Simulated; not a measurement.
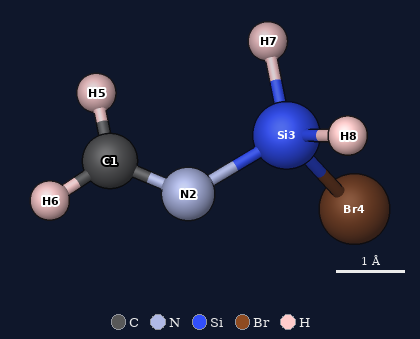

Fig. 1: The input geometry (ball-and-stick view, seen at an oblique angle; atoms are numbered from 1 in the order of the input). Bond lengths as drawn: Br–Si 2.21 Å, C–H 1.10 Å, C–N 1.26 Å, H–Si 1.48 to 1.49 Å and N–Si 1.73 Å.

# Single-point calculation of CH₄BrNSi

CH₄BrNSi, computed with RKS PBE0-D4/def2-TZVPP.

The geometry comes from this level: PBE0-D4/def2-TZVP.

Input
```yaml
crystal:
  periodic: [false, false, false]
  atoms:
    - {symbol: C, position_ang: [-0.183375, 1.524300, 0.065332]}
    - {symbol: N, position_ang: [-0.414595, 0.426455, 0.636964]}
    - {symbol: Si, position_ang: [0.239144, -1.079605, 0.076744]}
    - {symbol: Br, position_ang: [-1.445592, -2.355747, -0.580410]}
    - {symbol: H, position_ang: [0.441537, 1.636403, -0.835005]}
    - {symbol: H, position_ang: [-0.614920, 2.451058, 0.459579]}
    - {symbol: H, position_ang: [1.154227, -0.908929, -1.084794]}
    - {symbol: H, position_ang: [0.915776, -1.751036, 1.205791]}
basis:
  gaussian: {orbitals: def2-TZVPP}
hamiltonian: {xc: pbe0, dispersion: d4}
output: {orbitals: {seedname: orbitals}}
```

Command:
```bash
dft run in.yaml --threads 4 --pin off --events-out ev --progress --plain --max-ram 10444MiB
```

Log
```
Functional definition: PBE0
  name "PBE0"
  cite "Adamo & Barone, J. Chem. Phys. 110, 6158 (1999) doi:10.1063/1.478522"
  cite "Perdew, Burke & Ernzerhof, Phys. Rev. Lett. 77, 3865 (1996) doi:10.1103/PhysRevLett.77.3865"
  parent pbe
  parameter a = 0.25
  parameter kappa = 0.804
  parameter beta = 0.06672455060314922
  exchange = (1 - a)*pbe_x(kappa = kappa, mu = beta*pi^2/3) + a*exact_x
  correlation = pbe_c(beta = beta)
1275 factors; their error is unknown
mean field evaluation 1: about -80498.4855 eV, gradient 4.9e1 eV
mean field evaluation 2: about -80490.8934 eV, gradient 7.3e1 eV
mean field evaluation 4: about -80503.2787 eV, gradient 5.4e0 eV
mean field evaluation 8: about -80503.3430 eV, gradient 4.4e-2 eV
mean field evaluation 16: about -80503.7938 eV, gradient 5.2e-5 eV
mean field -80503.79381590 eV, -2958.4598553031 hartree, gradient 5.2e-5 eV, S^2 0.000000; 0 other end points of the search recorded, 0 dependent functions left out
reference -80503.79384657 eV, -2958.4598564301 hartree; 33, 33 occupied and 175, 175 virtual orbitals, 1275 factors
Total energy: -80503.94942200 eV, -2958.4655737217 hartree
```

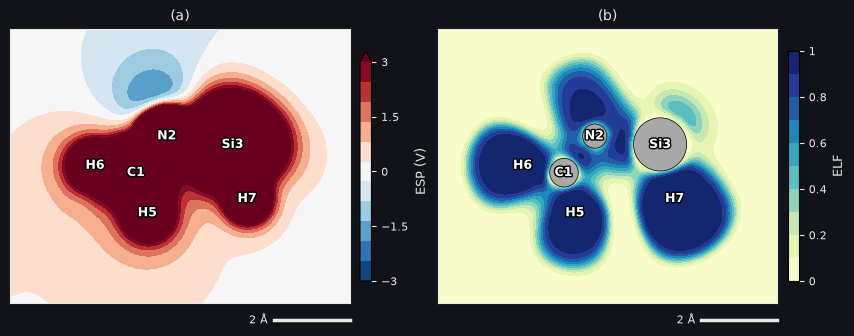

Fig. 2: (a) electrostatic potential; (b) electron localisation function on the plane of atoms C1, N2 and Si3. Grey discs, where drawn, cover atomic cores. Atoms in the plane: C, N, Si and H. C–N (1.26 Å): the ELF peaks at about 0.90 between the atoms; a multiple bond by its length, whose ELF region spreads away from the axis. C–H (1.10 Å): the ELF climbs to about 1 towards the hydrogen, as it does in any bond to H (a covalent bond by its length). Si–H (1.49 Å): the ELF climbs to about 1 towards the hydrogen.

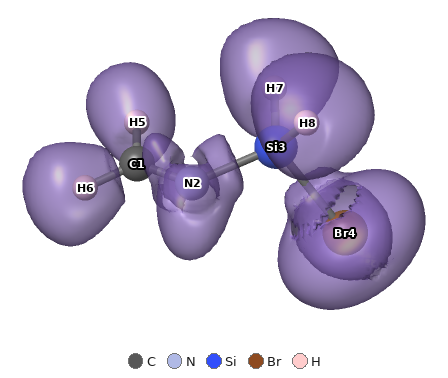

Fig. 3: Isosurface of the electron localisation function at 0.75 (purple), seen face on. Only the valence region is drawn (cores and ρ < 0.01 e/Å³ removed). Profiles from the grid: C–N (1.26 Å): the ELF peaks at about 0.90 between the atoms; a multiple bond by its length, whose ELF region spreads away from the axis. Si–N (1.73 Å): the ELF peaks at about 0.90 between the atoms (a polar covalent bond).

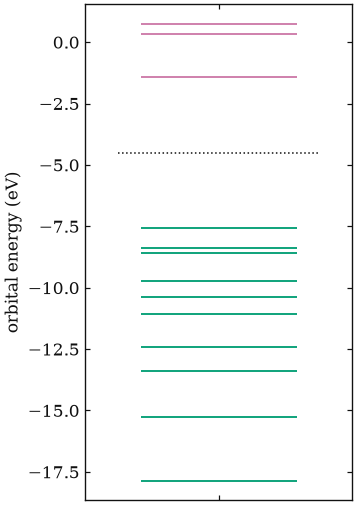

Fig. 4: Orbital energies near the frontier; the dotted line parts filled from empty levels, and levels within 0.02 eV of each other stand side by side. Highest filled −7.58 eV, lowest empty −1.44 eV, 6.14 eV apart.

Results in brief

| quantity | value |
| --- | --- |
| outcome | converged |
| total energy | −80503.9494 eV |
| mean-field energy | −80503.7938 eV |
| dispersion energy | −0.1556 eV |
| SCF solution under orbital rotations | stable |
| HOMO | −7.58 eV |
| LUMO | −1.44 eV |
| hardware | 4 threads of Arm Neoverse V2, 23 GiB of memory available, shared host |
| wall time | 1.9 s (CPU time 7 s) |
| peak memory | 0.5 GiB |
